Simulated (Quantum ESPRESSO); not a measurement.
Band-structure run of YNi₅ (part 1 of 4)

YNi₅ (P6/mmm, 6 atoms in the cell), computed with Kohn-Sham DFT of a periodic cell, PBEsol, GBRV 1.5 PBEsol, spin-polarised (Quantum ESPRESSO 7.5).

The structure derives from an entry of the Crystallography Open Database.

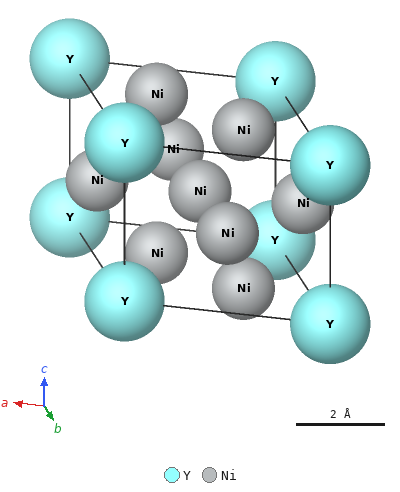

**Figure 1.** The input geometry (spheres-only view of the cell of the calculation, seen at an oblique angle). An atom can appear more than once, as a periodic image.

**Results in brief**

- outcome: converged
- space group (tolerance 0.01 Å): P6/mmm (191)
- electrons treated: 101
- free energy: −24602.1932 eV
- Fermi energy: 15.331 eV
- gap on the k-point mesh: none (metallic)
- net moment of the cell: 1.76 μB
- integrated absolute moment: 2.22 μB
- pressure: −7.48 GPa
- largest force (length of the vector): under 0.001 eV/Å
- hardware: 2 threads of Arm Neoverse V1, 24 GiB of memory available, shared host
- wall time: 8.3 min (CPU time 17 min)
- peak memory: 0.54 GiB

**Remarks**

The cell is under a tension of 7.5 GPa at this level, so it is not at its equilibrium volume.

**Input**
```
&CONTROL
  calculation = 'scf'
  prefix = 'pwscf'
  outdir = './tmp'
  pseudo_dir = './pseudo'
  tprnfor = .true.
  tstress = .true.
  disk_io = 'low'
/
&SYSTEM
  ibrav = 0
  celldm(1) = 8
  nat = 6
  ntyp = 2
  ecutwfc = 45
  ecutrho = 360
  nbnd = 68
  occupations = 'smearing'
  smearing = 'fd'
  degauss = 0.00367493
  nspin = 2
  starting_magnetization(1) = 0
  starting_magnetization(2) = 0.0556
/
&ELECTRONS
  conv_thr = 1.2d-09
  electron_maxstep = 120
  mixing_beta = 0.3
/
ATOMIC_SPECIES
Y     88.9058 y_pbesol_v1.4.uspp.F.UPF
Ni    58.6934 ni_pbesol_v1.4.uspp.F.UPF
CELL_PARAMETERS alat
  1.1527329360217   0.0000000000000   0.0000000000000
 -0.5763664680109   0.9982960063814   0.0000000000000
  0.0000000000000   0.0000000000000   0.9401387470013
ATOMIC_POSITIONS crystal
Y      0.0000000000    0.0000000000    0.0000000000
Ni     0.6666666667    0.3333333333    0.0000000000
Ni     0.3333333333    0.6666666667    0.0000000000
Ni     0.0000000000    0.5000000000    0.5000000000
Ni     0.5000000000    0.5000000000    0.5000000000
Ni     0.5000000000    0.0000000000    0.5000000000
K_POINTS automatic
6 6 7 0 0 0
```

**File bands.in**
```
&CONTROL
  calculation = 'bands'
  prefix = 'pwscf'
  outdir = './tmp'
  pseudo_dir = './pseudo'
  disk_io = 'low'
  verbosity = 'high'
/
&SYSTEM
  ibrav = 0
  celldm(1) = 8
  nat = 6
  ntyp = 2
  ecutwfc = 45
  ecutrho = 360
  nbnd = 68
  occupations = 'smearing'
  smearing = 'fd'
  degauss = 0.00367493
  nspin = 2
  starting_magnetization(1) = 0
  starting_magnetization(2) = 0.0556
/
&ELECTRONS
  conv_thr = 1d-08
  electron_maxstep = 120
  mixing_beta = 0.3
  diago_full_acc = .true.
  startingwfc = 'random'
/
ATOMIC_SPECIES
Y     88.9058 y_pbesol_v1.4.uspp.F.UPF
Ni    58.6934 ni_pbesol_v1.4.uspp.F.UPF
CELL_PARAMETERS alat
  1.1527329360217   0.0000000000000   0.0000000000000
 -0.5763664680109   0.9982960063814   0.0000000000000
  0.0000000000000   0.0000000000000   0.9401387470013
ATOMIC_POSITIONS crystal
Y      0.0000000000    0.0000000000    0.0000000000
Ni     0.6666666667    0.3333333333    0.0000000000
Ni     0.3333333333    0.6666666667    0.0000000000
Ni     0.0000000000    0.5000000000    0.5000000000
Ni     0.5000000000    0.5000000000    0.5000000000
Ni     0.5000000000    0.0000000000    0.5000000000
K_POINTS crystal
60
 0.0000000000  0.0000000000  0.0000000000 1
 0.0833333333  0.0000000000  0.0000000000 1
 0.1666666667  0.0000000000  0.0000000000 1
 0.2500000000  0.0000000000  0.0000000000 1
 0.3333333333  0.0000000000  0.0000000000 1
 0.4166666667  0.0000000000  0.0000000000 1
 0.5000000000  0.0000000000  0.0000000000 1
 0.4444444444  0.1111111111  0.0000000000 1
 0.3888888889  0.2222222222  0.0000000000 1
 0.3333333333  0.3333333333  0.0000000000 1
 0.2857142857  0.2857142857  0.0000000000 1
 0.2380952381  0.2380952381  0.0000000000 1
 0.1904761905  0.1904761905  0.0000000000 1
 0.1428571429  0.1428571429  0.0000000000 1
 0.0952380952  0.0952380952  0.0000000000 1
 0.0476190476  0.0476190476  0.0000000000 1
 0.0000000000  0.0000000000  0.0000000000 1
 0.0000000000  0.0000000000  0.0714285714 1
 0.0000000000  0.0000000000  0.1428571429 1
 0.0000000000  0.0000000000  0.2142857143 1
 0.0000000000  0.0000000000  0.2857142857 1
 0.0000000000  0.0000000000  0.3571428571 1
 0.0000000000  0.0000000000  0.4285714286 1
 0.0000000000  0.0000000000  0.5000000000 1
 0.0714285714  0.0000000000  0.5000000000 1
 0.1428571429  0.0000000000  0.5000000000 1
 0.2142857143  0.0000000000  0.5000000000 1
 0.2857142857  0.0000000000  0.5000000000 1
 0.3571428571  0.0000000000  0.5000000000 1
 0.4285714286  0.0000000000  0.5000000000 1
 0.5000000000  0.0000000000  0.5000000000 1
 0.4444444444  0.1111111111  0.5000000000 1
 0.3888888889  0.2222222222  0.5000000000 1
 0.3333333333  0.3333333333  0.5000000000 1
 0.2962962963  0.2962962963  0.5000000000 1
 0.2592592593  0.2592592593  0.5000000000 1
 0.2222222222  0.2222222222  0.5000000000 1
 0.1851851852  0.1851851852  0.5000000000 1
 0.1481481481  0.1481481481  0.5000000000 1
 0.1111111111  0.1111111111  0.5000000000 1
 0.0740740741  0.0740740741  0.5000000000 1
 0.0370370370  0.0370370370  0.5000000000 1
 0.0000000000  0.0000000000  0.5000000000 1
 0.5000000000  0.0000000000  0.5000000000 1
 0.5000000000  0.0000000000  0.4285714286 1
 0.5000000000  0.0000000000  0.3571428571 1
 0.5000000000  0.0000000000  0.2857142857 1
 0.5000000000  0.0000000000  0.2142857143 1
 0.5000000000  0.0000000000  0.1428571429 1
 0.5000000000  0.0000000000  0.0714285714 1
 0.5000000000  0.0000000000  0.0000000000 1
 0.3333333333  0.3333333333  0.0000000000 1
 0.3333333333  0.3333333333  0.0625000000 1
 0.3333333333  0.3333333333  0.1250000000 1
 0.3333333333  0.3333333333  0.1875000000 1
 0.3333333333  0.3333333333  0.2500000000 1
 0.3333333333  0.3333333333  0.3125000000 1
 0.3333333333  0.3333333333  0.3750000000 1
 0.3333333333  0.3333333333  0.4375000000 1
 0.3333333333  0.3333333333  0.5000000000 1
```

Command:
```bash
OMP_NUM_THREADS=1 mpirun -n 2 pw.x -nk 2 -in pw.in > pw.out
OMP_NUM_THREADS=1 mpirun -n 2 pw.x -nk 2 -in bands.in > bands.out
```

**Log**
```
This program is part of the open-source Quantum ESPRESSO suite
     for quantum simulation of materials; please cite
         "P. Giannozzi et al., J. Phys.:Condens. Matter 21 395502 (2009);
         "P. Giannozzi et al., J. Phys.:Condens. Matter 29 465901 (2017);
         "P. Giannozzi et al., J. Chem. Phys. 152 154105 (2020);
          URL
     in publications or presentations arising from this work. More details at

     Message from routine setup:
     using ibrav=0 with symmetry is DISCOURAGED, use correct ibrav instead

     K-points division:     npool     =       2
     Subspace diagonalization in iterative solution of the eigenvalue problem:
     a serial algorithm will be used

     G-vector sticks info
     --------------------
     sticks:   dense  smooth     PW     G-vecs:    dense   smooth      PW
     Sum        2107    1045    313                63879    22581    3665

     Using Slab Decomposition

     bravais-lattice index     =            0
     lattice parameter (alat)  =       8.0000  a.u.
     unit-cell volume          =     553.9237 (a.u.)^3
     number of atoms/cell      =            6
     number of atomic types    =            2
     number of electrons       =       101.00
     number of Kohn-Sham states=           68
     kinetic-energy cutoff     =      45.0000  Ry
     charge density cutoff     =     360.0000  Ry
     scf convergence threshold =      1.2E-09
     mixing beta               =       0.3000
     number of iterations used =            8  plain     mixing
     Exchange-correlation= SLA  PW   PSX  PSC
                           (   1   4  10   8   0   0   0)

     celldm(1)=   8.000000  celldm(2)=   0.000000  celldm(3)=   0.000000
     celldm(4)=   0.000000  celldm(5)=   0.000000  celldm(6)=   0.000000

     crystal axes: (cart. coord. in units of alat)
               a(1) = (   1.152733   0.000000   0.000000 )
               a(2) = (  -0.576366   0.998296   0.000000 )
               a(3) = (   0.000000   0.000000   0.940139 )

     reciprocal axes: (cart. coord. in units 2 pi/alat)
               b(1) = (  0.867504  0.500853 -0.000000 )
               b(2) = (  0.000000  1.001707  0.000000 )
               b(3) = (  0.000000 -0.000000  1.063673 )

     PseudoPot. # 1 for Y  read from file:
     y_pbesol_v1.4.uspp.F.UPF
     Pseudo is Ultrasoft + core correction, Zval = 11.0
     Generated by new atomic code, or converted to UPF format
     Using radial grid of  885 points,  6 beta functions with:
                l(1) =   0
                l(2) =   0
                l(3) =   1
                l(4) =   1
                l(5) =   2
                l(6) =   2
     Q(r) pseudized with  8 coefficients,  rinner =    1.200   1.200   1.200
                                                       1.200   1.200

     PseudoPot. # 2 for Ni read from file:
     ni_pbesol_v1.4.uspp.F.UPF
     Pseudo is Ultrasoft + core correction, Zval = 18.0
     Generated by new atomic code, or converted to UPF format
     Using radial grid of  865 points,  6 beta functions with:
                l(1) =   0
                l(2) =   0
                l(3) =   1
                l(4) =   1
                l(5) =   2
                l(6) =   2
     Q(r) pseudized with 10 coefficients,  rinner =    0.980   0.980   0.980
                                                       0.980   0.980

     atomic species   valence    mass     pseudopotential
     Y                11.00    88.90580     Y ( 1.00)
     Ni               18.00    58.69340     Ni( 1.00)

     Starting magnetic structure
     atomic species   magnetization
     Y               0.000
     Ni              0.056

     24 Sym. Ops., with inversion, found

   Cartesian axes

     site n.     atom                  positions (alat units)
         1        Y      tau(   1) = (   0.0000000   0.0000000   0.0000000  )
         2        Ni     tau(   2) = (   0.5763665   0.3327653   0.0000000  )
         3        Ni     tau(   3) = (  -0.0000000   0.6655307   0.0000000  )
         4        Ni     tau(   4) = (  -0.2881832   0.4991480   0.4700694  )
         5        Ni     tau(   5) = (   0.2881832   0.4991480   0.4700694  )
         6        Ni     tau(   6) = (   0.5763665   0.0000000   0.4700694  )

     number of k points=    28  Fermi-Dirac smearing, width (Ry)=  0.0037
                       cart. coord. in units 2pi/alat
        k(    1) = (   0.0000000   0.0000000   0.0000000), wk =   0.0039683
        k(    2) = (   0.0000000   0.0000000   0.1519533), wk =   0.0079365
        k(    3) = (   0.0000000   0.0000000   0.3039065), wk =   0.0079365
        k(    4) = (   0.0000000   0.0000000   0.4558598), wk =   0.0079365
        k(    5) = (   0.0000000   0.1669512   0.0000000), wk =   0.0238095
        k(    6) = (   0.0000000   0.1669512   0.1519533), wk =   0.0476190
        k(    7) = (   0.0000000   0.1669512   0.3039065), wk =   0.0476190
        k(    8) = (   0.0000000   0.1669512   0.4558598), wk =   0.0476190
        k(    9) = (   0.0000000   0.3339023   0.0000000), wk =   0.0238095
        k(   10) = (   0.0000000   0.3339023   0.1519533), wk =   0.0476190
        k(   11) = (   0.0000000   0.3339023   0.3039065), wk =   0.0476190
        k(   12) = (   0.0000000   0.3339023   0.4558598), wk =   0.0476190
        k(   13) = (   0.0000000  -0.5008535   0.0000000), wk =   0.0119048
        k(   14) = (   0.0000000  -0.5008535   0.1519533), wk =   0.0238095
        k(   15) = (   0.0000000  -0.5008535   0.3039065), wk =   0.0238095
        k(   16) = (   0.0000000  -0.5008535   0.4558598), wk =   0.0238095
        k(   17) = (   0.1445839   0.2504267   0.0000000), wk =   0.0238095
        k(   18) = (   0.1445839   0.2504267   0.1519533), wk =   0.0476190
        k(   19) = (   0.1445839   0.2504267   0.3039065), wk =   0.0476190
        k(   20) = (   0.1445839   0.2504267   0.4558598), wk =   0.0476190
        k(   21) = (   0.1445839   0.4173779   0.0000000), wk =   0.0476190
        k(   22) = (   0.1445839   0.4173779   0.1519533), wk =   0.0952381
        k(   23) = (   0.1445839   0.4173779   0.3039065), wk =   0.0952381
        k(   24) = (   0.1445839   0.4173779   0.4558598), wk =   0.0952381
        k(   25) = (   0.2891679   0.5008535   0.0000000), wk =   0.0079365
        k(   26) = (   0.2891679   0.5008535   0.1519533), wk =   0.0158730
        k(   27) = (   0.2891679   0.5008535   0.3039065), wk =   0.0158730
        k(   28) = (   0.2891679   0.5008535   0.4558598), wk =   0.0158730

     Dense  grid:    63879 G-vectors     FFT dimensions: (  60,  60,  45)

     Smooth grid:    22581 G-vectors     FFT dimensions: (  40,  40,  36)

     Check: negative core charge=   -0.000006
     Generating pointlists ...
     new r_m :   0.2745 (alat units)  2.1963 (a.u.) for type    1
     new r_m :   0.2376 (alat units)  1.9006 (a.u.) for type    2

     Initial potential from superposition of free atoms

     starting charge      90.9959, renormalised to     101.0000
     Starting wfcs are   78 randomized atomic wfcs

     Self-consistent Calculation

     iteration #  1     ecut=    45.00 Ry     beta= 0.30
     Davidson diagonalization with overlap
     ethr =  1.00E-02,  avg # of iterations =  6.8

     total energy              =   -1742.07774801 Ry
     estimated scf accuracy    <     229.63889847 Ry

     total magnetization       =     1.17 Bohr mag/cell
     absolute magnetization    =     1.21 Bohr mag/cell

     iteration #  2     ecut=    45.00 Ry     beta= 0.30
     Davidson diagonalization with overlap
     ethr =  1.00E-02,  avg # of iterations =  4.1

     total energy              =   -1801.17622233 Ry
     estimated scf accuracy    <      83.48481664 Ry

     total magnetization       =     0.31 Bohr mag/cell
     absolute magnetization    =     0.35 Bohr mag/cell

     iteration #  3     ecut=    45.00 Ry     beta= 0.30
     Davidson diagonalization with overlap
     ethr =  1.00E-02,  avg # of iterations =  2.5

     total energy              =   -1807.79311220 Ry
     estimated scf accuracy    <       5.37763082 Ry

     total magnetization       =     0.96 Bohr mag/cell
     absolute magnetization    =     1.25 Bohr mag/cell

     iteration #  4     ecut=    45.00 Ry     beta= 0.30
     Davidson diagonalization with overlap
     ethr =  5.32E-03,  avg # of iterations =  2.9

     total energy              =   -1808.36289749 Ry
     estimated scf accuracy    <       2.12192773 Ry

     total magnetization       =     2.06 Bohr mag/cell
     absolute magnetization    =     2.38 Bohr mag/cell

     iteration #  5     ecut=    45.00 Ry     beta= 0.30
     Davidson diagonalization with overlap
     ethr =  2.10E-03,  avg # of iterations =  2.0

     total energy              =   -1808.04219261 Ry
     estimated scf accuracy    <       0.93229711 Ry

     total magnetization       =     1.88 Bohr mag/cell
     absolute magnetization    =     2.29 Bohr mag/cell

     iteration #  6     ecut=    45.00 Ry     beta= 0.30
     Davidson diagonalization with overlap
     ethr =  9.23E-04,  avg # of iterations =  3.5

     total energy              =   -1808.06280577 Ry
     estimated scf accuracy    <       0.65629006 Ry

     total magnetization       =     1.99 Bohr mag/cell
     absolute magnetization    =     2.40 Bohr mag/cell

     iteration #  7     ecut=    45.00 Ry     beta= 0.30
     Davidson diagonalization with overlap
     ethr =  6.50E-04,  avg # of iterations =  2.1

     total energy              =   -1808.19067284 Ry
     estimated scf accuracy    <       0.21361118 Ry

     total magnetization       =     1.60 Bohr mag/cell
     absolute magnetization    =     2.03 Bohr mag/cell

     iteration #  8     ecut=    45.00 Ry     beta= 0.30
     Davidson diagonalization with overlap
     ethr =  2.11E-04,  avg # of iterations =  1.2

     total energy              =   -1808.21787283 Ry
     estimated scf accuracy    <       0.07883140 Ry

     total magnetization       =     1.85 Bohr mag/cell
     absolute magnetization    =     2.30 Bohr mag/cell

     iteration #  9     ecut=    45.00 Ry     beta= 0.30
     Davidson diagonalization with overlap
     ethr =  7.81E-05,  avg # of iterations =  1.7

     total energy              =   -1808.22730996 Ry
     estimated scf accuracy    <       0.00211780 Ry

     total magnetization       =     1.73 Bohr mag/cell
     absolute magnetization    =     2.18 Bohr mag/cell

     iteration # 10     ecut=    45.00 Ry     beta= 0.30
     Davidson diagonalization with overlap
     ethr =  2.10E-06,  avg # of iterations =  5.5

     total energy              =   -1808.22779221 Ry
     estimated scf accuracy    <       0.00046595 Ry

     total magnetization       =     1.75 Bohr mag/cell
     absolute magnetization    =     2.21 Bohr mag/cell

     iteration # 11     ecut=    45.00 Ry     beta= 0.30
     Davidson diagonalization with overlap
     ethr =  4.61E-07,  avg # of iterations =  1.1

     total energy              =   -1808.22784496 Ry
     estimated scf accuracy    <       0.00001557 Ry

     total magnetization       =     1.75 Bohr mag/cell
     absolute magnetization    =     2.20 Bohr mag/cell

     iteration # 12     ecut=    45.00 Ry     beta= 0.30
     Davidson diagonalization with overlap
     ethr =  1.54E-08,  avg # of iterations =  2.0

     total energy              =   -1808.22784192 Ry
     estimated scf accuracy    <       0.00001690 Ry

     total magnetization       =     1.75 Bohr mag/cell
     absolute magnetization    =     2.21 Bohr mag/cell

     iteration # 13     ecut=    45.00 Ry     beta= 0.30
     Davidson diagonalization with overlap
     ethr =  1.54E-08,  avg # of iterations =  1.6

     total energy              =   -1808.22784539 Ry
     estimated scf accuracy    <       0.00000471 Ry

     total magnetization       =     1.75 Bohr mag/cell
     absolute magnetization    =     2.21 Bohr mag/cell

     iteration # 14     ecut=    45.00 Ry     beta= 0.30
     Davidson diagonalization with overlap
     ethr =  4.66E-09,  avg # of iterations =  1.0

     total energy              =   -1808.22784594 Ry
     estimated scf accuracy    <       0.00000061 Ry

     total magnetization       =     1.75 Bohr mag/cell
     absolute magnetization    =     2.21 Bohr mag/cell

     iteration # 15     ecut=    45.00 Ry     beta= 0.30
     Davidson diagonalization with overlap
     ethr =  6.02E-10,  avg # of iterations =  1.8

     total energy              =   -1808.22784608 Ry
     estimated scf accuracy    <       0.00000022 Ry

     total magnetization       =     1.75 Bohr mag/cell
     absolute magnetization    =     2.21 Bohr mag/cell

     iteration # 16     ecut=    45.00 Ry     beta= 0.30
     Davidson diagonalization with overlap
     ethr =  2.22E-10,  avg # of iterations =  1.6

     total energy              =   -1808.22784611 Ry
     estimated scf accuracy    <       0.00000011 Ry

     total magnetization       =     1.75 Bohr mag/cell
     absolute magnetization    =     2.22 Bohr mag/cell

     iteration # 17     ecut=    45.00 Ry     beta= 0.30
     Davidson diagonalization with overlap
     ethr =  1.05E-10,  avg # of iterations =  1.6

     total energy              =   -1808.22784614 Ry
     estimated scf accuracy    <       0.00000001 Ry

     total magnetization       =     1.75 Bohr mag/cell
     absolute magnetization    =     2.22 Bohr mag/cell

     iteration # 18     ecut=    45.00 Ry     beta= 0.30
     Davidson diagonalization with overlap
     ethr =  1.06E-11,  avg # of iterations =  2.5

     total energy              =   -1808.22784614 Ry
     estimated scf accuracy    <          6.3E-09 Ry

     total magnetization       =     1.75 Bohr mag/cell
     absolute magnetization    =     2.22 Bohr mag/cell

     iteration # 19     ecut=    45.00 Ry     beta= 0.30
     Davidson diagonalization with overlap
     ethr =  6.19E-12,  avg # of iterations =  2.0

     total energy              =   -1808.22784615 Ry
     estimated scf accuracy    <          2.2E-09 Ry

     total magnetization       =     1.75 Bohr mag/cell
     absolute magnetization    =     2.22 Bohr mag/cell

     iteration # 20     ecut=    45.00 Ry     beta= 0.30
     Davidson diagonalization with overlap
     ethr =  2.19E-12,  avg # of iterations =  2.0

     Magnetic moment per site  (integrated on atomic sphere of radius R)
     atom   1 (R=0.275)  charge=  8.4765  magn= -0.0445
     atom   2 (R=0.238)  charge= 16.6142  magn=  0.3289
     atom   3 (R=0.238)  charge= 16.6142  magn=  0.3289
     atom   4 (R=0.238)  charge= 16.5895  magn=  0.4396
     atom   5 (R=0.238)  charge= 16.5895  magn=  0.4396
     atom   6 (R=0.238)  charge= 16.5895  magn=  0.4396

     End of self-consistent calculation

 ------ SPIN UP ------------

          k = 0.0000 0.0000 0.0000 (  2801 PWs)   bands (ev):
```
